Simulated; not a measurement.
# Relaxation around Se on the O site in CaO

Se on the O site in CaO, a crystal with space group Fm3̄m: neutral, in a supercell of 54 atoms. The atoms were relaxed with r²SCAN.

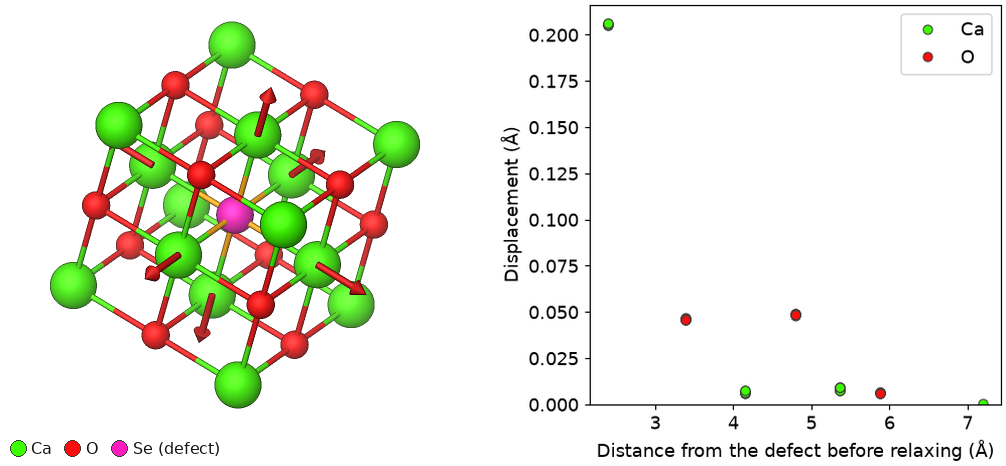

Left: the surroundings of the defect before relaxing, with arrows 7 times as long as the displacements. Right: how far each other atom moves.

The nearest neighbours of the Se atom are six Ca. Their distance from it grows from 2.40 to 2.60 Å on average. The largest displacement of another atom is 0.21 Å; beyond 5.1 Å, half the shortest distance between a defect and its periodic image, no atom moves by more than 0.01 Å.

Measured cost: 98 s on 4 threads of Arm Neoverse V1, shared host (relaxation of atoms, r2SCAN, Ca27SeO26, 54 atoms, k-mesh 1×1×1, cutoff 500 eV).
